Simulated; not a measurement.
# Vibrational modes of LaN

LaN (space group P4/nmm, No. 129). The arrows show how the atoms move in three of the vibrations at the zone centre; half a period later all arrows turn round. Modes computed with LDA by linear response, at the computed lattice constants.

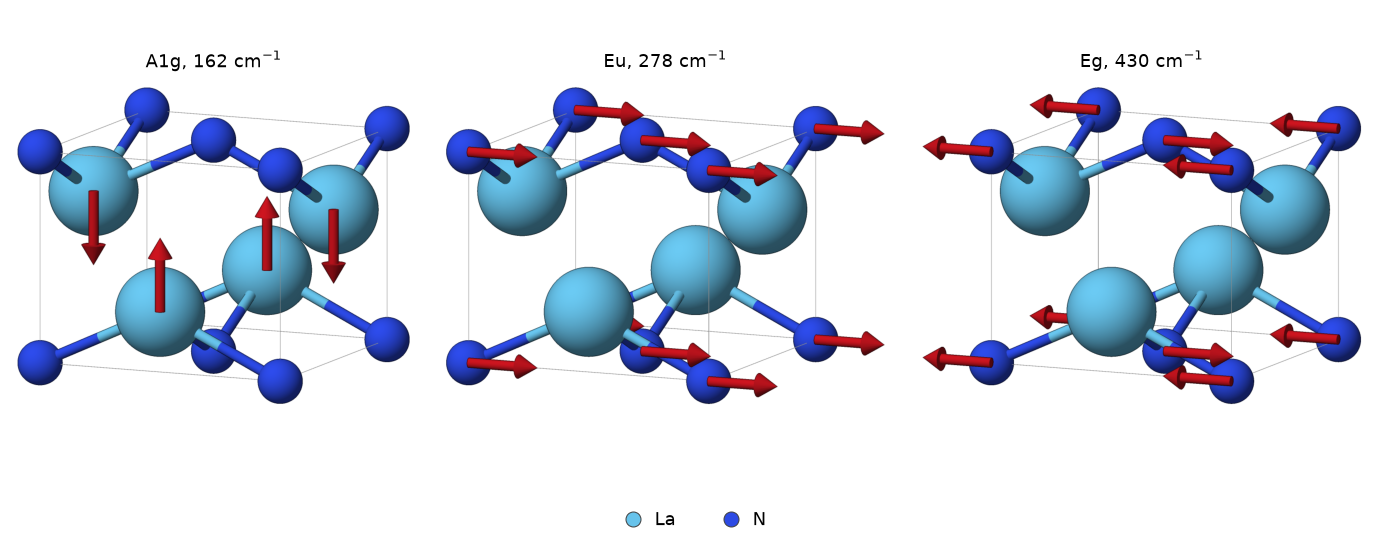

- The A1g mode at 162 cm⁻¹: only La atoms move. It absorbs no infrared light.
- The Eu mode at 278 cm⁻¹ is twofold, so the motion can also point elsewhere; in it N has 91 % of the kinetic energy. It absorbs infrared light.
- The Eg mode at 430 cm⁻¹ is twofold, so the motion can also point elsewhere; in it the La atoms stay at rest and the N atoms move. It absorbs no infrared light.
- The electric field that a polar vibration sets up near the zone centre splits off a longitudinal mode at a higher frequency, which isn't drawn here.

This is not the usual form of LaN, which has the space group Fm3̄m.

Cost of the run (DFPT phonons, LDA, LaN, 4 atoms, k-mesh 6×6×8, cutoff 420 eV): 82 s of wall time on 2 threads of Arm Neoverse V2, shared host.
